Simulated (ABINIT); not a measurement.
# CdSe (F-43m): a self-consistent loop beyond G0W0, cycle by cycle, part 3 of 3

How far does self-consistency move the gap of CdSe (F-43m)?

ABINIT 10.8.3; PBE and many-body steps on it, plane waves. Known limits of the many-body steps: not at the basis limit; mesh may overstate the screening; no spin-orbit coupling; coarse k mesh.

So far. Step 11 (QSGW, cycle 3): Against the cycle before, the gap moves by +0.096 eV.

### Step 14. QSGW, cycle 4

This step: QSGW on PBE, plane waves, norm-conserving pseudopotentials.

run.abi

```
acell 3*1.0 Angstrom
rprim 
  -0.000000000000 3.025000000000 3.025000000000
  3.025000000000 0.000000000000 3.025000000000
  3.025000000000 3.025000000000 -0.000000000000
ntypat 2
znucl 48 34
natom 2
typat 1 2
xred 
  0.000000000000 0.000000000000 0.000000000000
  0.750000000000 0.750000000000 0.750000000000
pp_dirpath "pseudos"
pseudos "Cd.upf, Se.upf"
ecut 48
ngkpt 4 4 4
nshiftk 1
shiftk 0 0 0
kptopt 1
chksymbreak 0
istwfk *1
occopt 1
irdwfk 1
optdriver 4
nband 63
gwcalctyp 28
ecutsigx 48
symsigma 0
nkptgw 8
kptgw 
  0.0000000000 0.0000000000 0.0000000000
  0.2500000000 0.0000000000 0.0000000000
  0.5000000000 0.0000000000 0.0000000000
  0.2500000000 0.2500000000 0.0000000000
  0.5000000000 0.2500000000 0.0000000000
  -0.2500000000 0.2500000000 0.0000000000
  0.5000000000 0.5000000000 0.0000000000
  -0.2500000000 0.5000000000 0.2500000000
bdgw 
  15 32
  15 32
  15 32
  15 32
  15 32
  15 32
  15 32
  15 32
ecuteps 4
irdscr 1
ppmodel 1
irdqps 1
rhoqpmix 0.3
indata_prefix "in"
outdata_prefix "out"
tmpdata_prefix "tmp"
```

Launch:

```console
OMP_NUM_THREADS=1 mpirun -n 4 abinit run.abi > log
```

Numbers of over 12 decimals in the logs are rounded to 6 here.

Output:

```text
.Version 10.8.3 of ABINIT. v10.8.2 released Aug 2026.

 Symmetries : space group F-4 3 m (#216); Bravais cF (face-center cubic)
[... echo of the input left out ...]
== DATASET  1 ==================================================================
-   mpi_nproc: 4, omp_nthreads: 1 (-1 if OMP is not activated)

--- !DatasetInfo
iteration_state: {dtset: 1, }
dimensions: {natom: 2, nkpt: 8, mband: 63, nsppol: 1, nspinor: 1, nspden: 1, mpw: 5961, }
cutoff_energies: {ecut:  48.0, pawecutdg:  -1.0, }
[...]
.  kptgw no:  3; Maximum DeltaE = (  -0.057  -0.000) for band index: 16
[...]
.  kptgw no:  7; Maximum DeltaE = (  -0.027   0.000) for band index:  2
.  kptgw no:  8; Maximum DeltaE = (  -0.058  -0.000) for band index: 15

== END DATASET(S) ==============================================================
================================================================================

 -outvars: echo values of variables after computation  --------
           etotal      0.0000000000E+00
            nband          63
             nkpt           8
          spgroup         216
 [... the other variables as echoed above ...]

 Calculation completed.
```

Elapsed: 5.6 min, on 4 MPI ranks of Intel Xeon Platinum 8488C (Sapphire Rapids), shared host; peak memory 2.5 GiB; 22 min of CPU time.

Numbers from this step:

- quasiparticle gap on the mesh: 1.512 eV
- gap of the density functional on the mesh: 0.6395 eV
- k of the valence top: 0, 0, 0
- k of the conduction bottom: 0, 0, 0
- least direct quasiparticle gap on the computed points: 1.512 eV

Against the cycle before, the gap moves by +0.060 eV.

### Step 15. Screening, 4×4×4 mesh, 63 bands, screening to 108.8 eV

This step: RPA screening on PBE, plane waves, norm-conserving pseudopotentials.

run.abi

```
acell 3*1.0 Angstrom
rprim 
  -0.000000000000 3.025000000000 3.025000000000
  3.025000000000 0.000000000000 3.025000000000
  3.025000000000 3.025000000000 -0.000000000000
ntypat 2
znucl 48 34
natom 2
typat 1 2
xred 
  0.000000000000 0.000000000000 0.000000000000
  0.750000000000 0.750000000000 0.750000000000
pp_dirpath "pseudos"
pseudos "Cd.upf, Se.upf"
ecut 48
ngkpt 4 4 4
nshiftk 1
shiftk 0 0 0
kptopt 1
chksymbreak 0
istwfk *1
occopt 1
irdwfk 1
optdriver 3
nband 63
ecuteps 4
inclvkb 2
awtr 1
symchi 1
gwcalctyp 28
mbpt_sciss 1.116 eV
nqptdm 1
qptdm 
  0 0 0
indata_prefix "in"
outdata_prefix "out"
tmpdata_prefix "tmp"
```

Output:

```text
.Version 10.8.3 of ABINIT. v10.8.2 released Aug 2026.

 Symmetries : space group F-4 3 m (#216); Bravais cF (face-center cubic)
[... echo of the input left out ...]
== DATASET  1 ==================================================================
-   mpi_nproc: 4, omp_nthreads: 1 (-1 if OMP is not activated)

--- !DatasetInfo
iteration_state: {dtset: 1, }
dimensions: {natom: 2, nkpt: 8, mband: 63, nsppol: 1, nspinor: 1, nspden: 1, mpw: 5961, }
cutoff_energies: {ecut:  48.0, pawecutdg:  -1.0, }
[...]
[... chi0 elements left out ...]
 For q-point:  0.000010 0.000020 0.000030
  dielectric constant =  17.0424
  dielectric constant without local fields =  17.7455

  Average fulfillment of the sum rule on Im[epsilon] for q-point    1 :     28.30  [%]
[... wings left out ...]
== END DATASET(S) ==============================================================
================================================================================

 -outvars: echo values of variables after computation  --------
           etotal      0.0000000000E+00
            nband          63
             nkpt           8
          spgroup         216
 [... the other variables as echoed above ...]

 Calculation completed.
```

Wall time 6.7 s (4 MPI ranks); peak memory 1.2 GiB.

Numbers from this step:

* ε∞ with local fields, on this mesh, along the program's q direction: 17.04
* the same without local fields: 17.75
* plasma frequency: 33.10 eV
* plane waves in the screening matrix: 137

This screening uses the functional's bands under a rigid shift, the mean opening of the cycle before.

### Step 16. Screening, 4×4×4 mesh, 63 bands, screening to 108.8 eV

This step: RPA screening on PBE from quasiparticle energies and orbitals, plane waves, norm-conserving pseudopotentials.

Changes to run.abi since step 15:

```diff
@@ -29,7 +29,13 @@
 symchi 1
+irdqps 1
 gwcalctyp 28
-mbpt_sciss 1.116 eV
-nqptdm 1
+nqptdm 7
 qptdm 
-  0 0 0
+  0.2500000000 0.0000000000 0.0000000000
+  0.5000000000 0.0000000000 0.0000000000
+  0.2500000000 0.2500000000 0.0000000000
+  0.5000000000 0.2500000000 0.0000000000
+  -0.2500000000 0.2500000000 0.0000000000
+  0.5000000000 0.5000000000 0.0000000000
+  -0.2500000000 0.5000000000 0.2500000000
 indata_prefix "in"
```

mrgscr.stdin

```
2
merged
q0_SCR
out_SCR
1
```

Launch:

```console
OMP_NUM_THREADS=1 mpirun -n 4 abinit run.abi > log; mrgscr < mrgscr.stdin
```

Output:

```text
.Version 10.8.3 of ABINIT. v10.8.2 released Aug 2026.

 Symmetries : space group F-4 3 m (#216); Bravais cF (face-center cubic)
[... echo of the input left out ...]
== DATASET  1 ==================================================================
-   mpi_nproc: 4, omp_nthreads: 1 (-1 if OMP is not activated)

--- !DatasetInfo
iteration_state: {dtset: 1, }
dimensions: {natom: 2, nkpt: 8, mband: 63, nsppol: 1, nspinor: 1, nspden: 1, mpw: 5961, }
cutoff_energies: {ecut:  48.0, pawecutdg:  -1.0, }
[...]
q-point number  1        q = ( 0.250000, 0.000000, 0.000000) [r.l.u.]
--------------------------------------------------------------------------------
[... chi0 elements left out ...]
  Average fulfillment of the sum rule on Im[epsilon] for q-point    2 :     40.15  [%]

--------------------------------------------------------------------------------
  q-point number  2        q = ( 0.500000, 0.000000, 0.000000) [r.l.u.]
--------------------------------------------------------------------------------
[... chi0 elements left out ...]
  Average fulfillment of the sum rule on Im[epsilon] for q-point    3 :     35.15  [%]

 [... 5 further q-points ...]
```

Run time: 31 s. Hardware: 4 MPI ranks; peak memory 1.2 GiB; 2 min of CPU time.

Numbers from this step:

```yaml
plasma_frequency: 33.10 eV
plane_waves_in_the_screening_matrix: 137
```

This screening reads the quasiparticle levels of the cycle before.

### Step 17. QSGW, cycle 5

This step: QSGW on PBE, plane waves, norm-conserving pseudopotentials.

Changes to run.abi since step 16:

```diff
@@ -23,12 +23,10 @@
 irdwfk 1
-optdriver 3
+optdriver 4
 nband 63
-ecuteps 4
-inclvkb 2
-awtr 1
-symchi 1
-irdqps 1
 gwcalctyp 28
-nqptdm 7
-qptdm 
+ecutsigx 48
+symsigma 0
+nkptgw 8
+kptgw 
+  0.0000000000 0.0000000000 0.0000000000
   0.2500000000 0.0000000000 0.0000000000
@@ -40,2 +38,16 @@
   -0.2500000000 0.5000000000 0.2500000000
+bdgw 
+  15 32
+  15 32
+  15 32
+  15 32
+  15 32
+  15 32
+  15 32
+  15 32
+ecuteps 4
+irdscr 1
+ppmodel 1
+irdqps 1
+rhoqpmix 0.3
 indata_prefix "in"
```

Launch:

```console
OMP_NUM_THREADS=1 mpirun -n 4 abinit run.abi > log
```

Output:

```text
.Version 10.8.3 of ABINIT. v10.8.2 released Aug 2026.

 Symmetries : space group F-4 3 m (#216); Bravais cF (face-center cubic)
[... echo of the input left out ...]
== DATASET  1 ==================================================================
-   mpi_nproc: 4, omp_nthreads: 1 (-1 if OMP is not activated)

--- !DatasetInfo
iteration_state: {dtset: 1, }
dimensions: {natom: 2, nkpt: 8, mband: 63, nsppol: 1, nspinor: 1, nspden: 1, mpw: 5961, }
cutoff_energies: {ecut:  48.0, pawecutdg:  -1.0, }
[...]
.  kptgw no:  3; Maximum DeltaE = (  -0.012  -0.000) for band index:  2
[...]
.  kptgw no:  7; Maximum DeltaE = (  -0.013   0.000) for band index:  2
.  kptgw no:  8; Maximum DeltaE = (  -0.030   0.002) for band index: 15

== END DATASET(S) ==============================================================
================================================================================

 -outvars: echo values of variables after computation  --------
           etotal      0.0000000000E+00
            nband          63
             nkpt           8
          spgroup         216
 [... the other variables as echoed above ...]

 Calculation completed.
```

It took 4.3 min on 4 MPI ranks; peak memory 2.5 GiB.

Numbers from this step:

```yaml
quasiparticle_gap_on_the_mesh: 1.538 eV
gap_of_the_density_functional_on_the_mesh: 0.6395 eV
k_of_the_valence_top: 0, 0, 0
k_of_the_conduction_bottom: 0, 0, 0
least_direct_quasiparticle_gap_on_the_computed_points: 1.538 eV
```

Against the cycle before, the gap moves by +0.026 eV.

### Step 18. Screening, 4×4×4 mesh, 63 bands, screening to 108.8 eV

This step: RPA screening on PBE, plane waves, norm-conserving pseudopotentials.

run.abi

```
acell 3*1.0 Angstrom
rprim 
  -0.000000000000 3.025000000000 3.025000000000
  3.025000000000 0.000000000000 3.025000000000
  3.025000000000 3.025000000000 -0.000000000000
ntypat 2
znucl 48 34
natom 2
typat 1 2
xred 
  0.000000000000 0.000000000000 0.000000000000
  0.750000000000 0.750000000000 0.750000000000
pp_dirpath "pseudos"
pseudos "Cd.upf, Se.upf"
ecut 48
ngkpt 4 4 4
nshiftk 1
shiftk 0 0 0
kptopt 1
chksymbreak 0
istwfk *1
occopt 1
irdwfk 1
optdriver 3
nband 63
ecuteps 4
inclvkb 2
awtr 1
symchi 1
gwcalctyp 28
mbpt_sciss 1.143 eV
nqptdm 1
qptdm 
  0 0 0
indata_prefix "in"
outdata_prefix "out"
tmpdata_prefix "tmp"
```

Output:

```text
.Version 10.8.3 of ABINIT. v10.8.2 released Aug 2026.

 Symmetries : space group F-4 3 m (#216); Bravais cF (face-center cubic)
[... echo of the input left out ...]
== DATASET  1 ==================================================================
-   mpi_nproc: 4, omp_nthreads: 1 (-1 if OMP is not activated)

--- !DatasetInfo
iteration_state: {dtset: 1, }
dimensions: {natom: 2, nkpt: 8, mband: 63, nsppol: 1, nspinor: 1, nspden: 1, mpw: 5961, }
cutoff_energies: {ecut:  48.0, pawecutdg:  -1.0, }
[...]
[... chi0 elements left out ...]
 For q-point:  0.000010 0.000020 0.000030
  dielectric constant =  16.8557
  dielectric constant without local fields =  17.5524

  Average fulfillment of the sum rule on Im[epsilon] for q-point    1 :     28.32  [%]
[... wings left out ...]
== END DATASET(S) ==============================================================
================================================================================

 -outvars: echo values of variables after computation  --------
           etotal      0.0000000000E+00
            nband          63
             nkpt           8
          spgroup         216
 [... the other variables as echoed above ...]

 Calculation completed.
```

Wall time 7.1 s (4 MPI ranks); peak memory 1.1 GiB.

This step gave:

| Quantity | Value |
| --- | --- |
| ε∞ with local fields, on this mesh, along the program's q direction | 16.86 |
| the same without local fields | 17.55 |
| plasma frequency | 33.10 eV |
| plane waves in the screening matrix | 137 |

This screening uses the functional's bands under a rigid shift, the mean opening of the cycle before.

### Step 19. Screening, 4×4×4 mesh, 63 bands, screening to 108.8 eV

This step: RPA screening on PBE from quasiparticle energies and orbitals, plane waves, norm-conserving pseudopotentials.

Changes to run.abi since step 18:

```diff
@@ -29,7 +29,13 @@
 symchi 1
+irdqps 1
 gwcalctyp 28
-mbpt_sciss 1.143 eV
-nqptdm 1
+nqptdm 7
 qptdm 
-  0 0 0
+  0.2500000000 0.0000000000 0.0000000000
+  0.5000000000 0.0000000000 0.0000000000
+  0.2500000000 0.2500000000 0.0000000000
+  0.5000000000 0.2500000000 0.0000000000
+  -0.2500000000 0.2500000000 0.0000000000
+  0.5000000000 0.5000000000 0.0000000000
+  -0.2500000000 0.5000000000 0.2500000000
 indata_prefix "in"
```

mrgscr.stdin is that of step 16.

Launch:

```console
OMP_NUM_THREADS=1 mpirun -n 4 abinit run.abi > log; mrgscr < mrgscr.stdin
```

Output:

```text
.Version 10.8.3 of ABINIT. v10.8.2 released Aug 2026.

 Symmetries : space group F-4 3 m (#216); Bravais cF (face-center cubic)
[... echo of the input left out ...]
== DATASET  1 ==================================================================
-   mpi_nproc: 4, omp_nthreads: 1 (-1 if OMP is not activated)

--- !DatasetInfo
iteration_state: {dtset: 1, }
dimensions: {natom: 2, nkpt: 8, mband: 63, nsppol: 1, nspinor: 1, nspden: 1, mpw: 5961, }
cutoff_energies: {ecut:  48.0, pawecutdg:  -1.0, }
[...]
q-point number  1        q = ( 0.250000, 0.000000, 0.000000) [r.l.u.]
--------------------------------------------------------------------------------
[... chi0 elements left out ...]
  Average fulfillment of the sum rule on Im[epsilon] for q-point    2 :     40.17  [%]

--------------------------------------------------------------------------------
  q-point number  2        q = ( 0.500000, 0.000000, 0.000000) [r.l.u.]
--------------------------------------------------------------------------------
[... chi0 elements left out ...]
  Average fulfillment of the sum rule on Im[epsilon] for q-point    3 :     35.17  [%]

 [... 5 further q-points ...]
```

Elapsed: 30 s, on 4 MPI ranks; peak memory 1.2 GiB; 2 min of CPU time.

Numbers from this step:

* plasma frequency: 33.10 eV
* plane waves in the screening matrix: 137

This screening reads the quasiparticle levels of the cycle before.

### Step 20. QSGW, cycle 6

This step: QSGW on PBE, plane waves, norm-conserving pseudopotentials.

Changes to run.abi since step 19:

```diff
@@ -23,12 +23,10 @@
 irdwfk 1
-optdriver 3
+optdriver 4
 nband 63
-ecuteps 4
-inclvkb 2
-awtr 1
-symchi 1
-irdqps 1
 gwcalctyp 28
-nqptdm 7
-qptdm 
+ecutsigx 48
+symsigma 0
+nkptgw 8
+kptgw 
+  0.0000000000 0.0000000000 0.0000000000
   0.2500000000 0.0000000000 0.0000000000
@@ -40,2 +38,16 @@
   -0.2500000000 0.5000000000 0.2500000000
+bdgw 
+  15 32
+  15 32
+  15 32
+  15 32
+  15 32
+  15 32
+  15 32
+  15 32
+ecuteps 4
+irdscr 1
+ppmodel 1
+irdqps 1
+rhoqpmix 0.3
 indata_prefix "in"
```

Launch:

```console
OMP_NUM_THREADS=1 mpirun -n 4 abinit run.abi > log
```

Output:

```text
.Version 10.8.3 of ABINIT. v10.8.2 released Aug 2026.

 Symmetries : space group F-4 3 m (#216); Bravais cF (face-center cubic)
[... echo of the input left out ...]
== DATASET  1 ==================================================================
-   mpi_nproc: 4, omp_nthreads: 1 (-1 if OMP is not activated)

--- !DatasetInfo
iteration_state: {dtset: 1, }
dimensions: {natom: 2, nkpt: 8, mband: 63, nsppol: 1, nspinor: 1, nspden: 1, mpw: 5961, }
cutoff_energies: {ecut:  48.0, pawecutdg:  -1.0, }
[...]
.  kptgw no:  3; Maximum DeltaE = (  -0.016   0.001) for band index: 16
[...]
.  kptgw no:  7; Maximum DeltaE = (  -0.003   0.000) for band index:  3
.  kptgw no:  8; Maximum DeltaE = (  -0.017  -0.000) for band index: 15

== END DATASET(S) ==============================================================
================================================================================

 -outvars: echo values of variables after computation  --------
           etotal      0.0000000000E+00
            nband          63
             nkpt           8
          spgroup         216
 [... the other variables as echoed above ...]

 Calculation completed.
```

Run time: 4.3 min. Hardware: 4 MPI ranks; peak memory 2.5 GiB; 17 min of CPU time.

This step gave:

* quasiparticle gap on the mesh: 1.547 eV
* gap of the density functional on the mesh: 0.6395 eV
* k of the valence top: 0, 0, 0
* k of the conduction bottom: 0, 0, 0
* least direct quasiparticle gap on the computed points: 1.547 eV

Against the cycle before, the gap moves by +0.009 eV.

### Step 21. Side by side

Times are wall times on 4 MPI ranks of Intel Xeon Platinum 8488C (Sapphire Rapids), shared host, good to a factor of about two. A run's time includes the screening step that it read.

```csv
run,mesh,bands,screening cutoff (eV),DFT gap (eV),gap on the mesh (eV),direct (eV),ε∞ used,time
G0W0,4×4×4,63,108.8,0.639,1.177,1.177,36.80,40 s
"QSGW, cycle 1",4×4×4,63,108.8,0.639,1.245,1.245,36.80,5.2 min
"QSGW, cycle 2",4×4×4,63,108.8,0.639,1.356,1.356,19.08,5.2 min
"QSGW, cycle 3",4×4×4,63,108.8,0.639,1.452,1.452,18.04,8.2 min
"QSGW, cycle 4",4×4×4,63,108.8,0.639,1.512,1.512,17.41,6.6 min
"QSGW, cycle 5",4×4×4,63,108.8,0.639,1.538,1.538,17.04,4.9 min
"QSGW, cycle 6",4×4×4,63,108.8,0.639,1.547,1.547,16.86,4.9 min
```

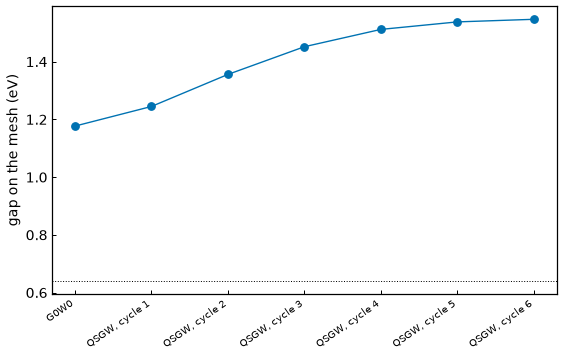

The gap through the cycles; the dotted line is the starting gap.

### Step 22. Results

```yaml
g0w0: 1.177 eV
qsgw_cycle_1: 1.245 eV
qsgw_cycle_2: 1.356 eV
qsgw_cycle_3: 1.452 eV
qsgw_cycle_4: 1.512 eV
qsgw_cycle_5: 1.538 eV
qsgw_cycle_6: 1.547 eV
known_limits: not at the basis limit; mesh may overstate the screening; no spin-orbit coupling; coarse k mesh
```

In words: Only the bands that the input lists are updated; the others, empty or deep, keep the functional's energies or take a rigid shift. QSGW ends at 1.55 eV, +0.37 eV from G0W0, after 6 cycles that took 34 min beside the first screening; the last moved the gap by 0.009 eV. Against experiment, by QSGW, cycle 6: the direct gap of 1.55 eV lies −0.14 eV from the measured 1.69 ± 0.02 eV (direct, 300 K, on GaAs(100), 2010). An exciton line or allowed optical edge lies below the quasiparticle gap by the binding energy; a forbidden edge can push the onset above it. These are gaps on the mesh, at modest bands and cutoff. The calculation has static nuclei and no excitons; a measured gap holds zero-point and thermal motion, which mostly lowers it. Bands and cutoff are finite, so the gap is not at the basis limit. The miss can reach some tenths of an eV and take either sign; the mesh is an error of its own. The 4×4×4 mesh is coarse for this cell, which bears on the long-range parts of exchange and screening. For the PBE start: The RPA ε∞ on this mesh reaches over 25; with a narrow direct gap a coarse mesh can overstate it, and the correction is then too small. In the updated screening the q = 0 part is built from Kohn-Sham bands under a rigid shift, the other q from the quasiparticle levels. The many-body steps are scalar-relativistic: spin-orbit coupling is not in them.

[Paths, hosts, dates, memory and timing lines, banners, echoed tables and standing remarks are left out of the program output.]

[Logs are printed without paths, hosts, clocks, repeated set-up lines and the standing remarks that a program may print on its own settings, such as how far it seeks lower states.]

[Runs of the session that timed out or met a known fault of the program may be left out.]

[Hosts, paths, dates, database ids (printed as entryN), source tags and the programs' standing remarks are cut or masked in the printed files.]

[G0W0 gaps are taken among the corrected bands and points alone; a level outside them can change the order at an edge.]

[Where the unnamed code stands beside ABINIT at settings called matched, ABINIT's density can come from a denser mesh and the files from another edition; pairs whose starting gaps differed by over 0.03 eV were left out, so agreement reads better than it is.]
